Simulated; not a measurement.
# Band structure of Ga₂AsP by PBEsol and r²SCAN

Ga₂AsP, trigonal, space group R3m (No. 160), a = 3.922 Å and c = 19.226 Å. The same cell and path were run with PBEsol and r²SCAN. Each set has its zero at its own valence-band top.

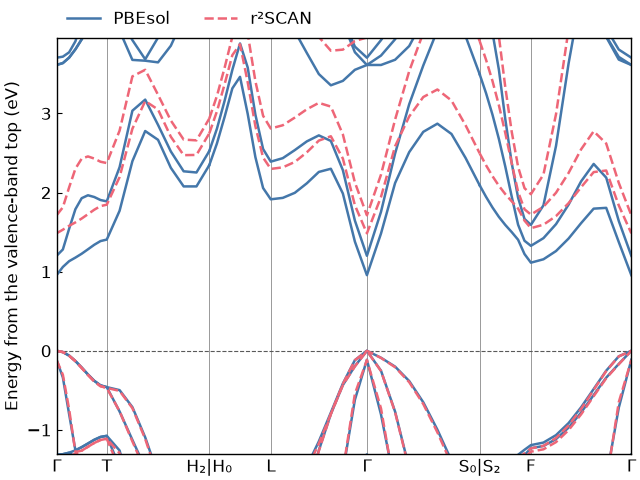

| functional | gap on the path (eV) | smallest vertical gap (eV) | valence top | conduction bottom |
| --- | --- | --- | --- | --- |
| PBEsol | 0.96 | 0.96 | Γ | Γ |
| r²SCAN | 1.48 | 1.48 | Γ | Γ |

r²SCAN gives the widest gap on this path, 1.48 eV, and PBEsol the narrowest, 0.96 eV: 0.52 eV apart. Both band edges stay at the same points. Spin–orbit coupling isn't included. The run says nothing on whether this crystal structure is the stable one.

Unless a measurement is named, the values are calculated.

Wall times of the underlying runs (Ga2AsP, 4 atoms, k-mesh 9×9×9), all on 2 threads of Intel Xeon Platinum 8488C (Sapphire Rapids), shared host:

| run | level | cutoff | dense mesh | wall time |
| --- | --- | --- | --- | --- |
| cell relaxation | PBEsol | 420 eV | – | 21 s |
| SCF, dense-mesh levels and bands, from a saved state | PBEsol | 420 eV | 18×18×18 | 38 s |
| SCF | r2SCAN | 500 eV | – | 15 s |
| SCF, dense-mesh levels and bands, from a saved state | r2SCAN | 500 eV | 18×18×18 | 66 s |
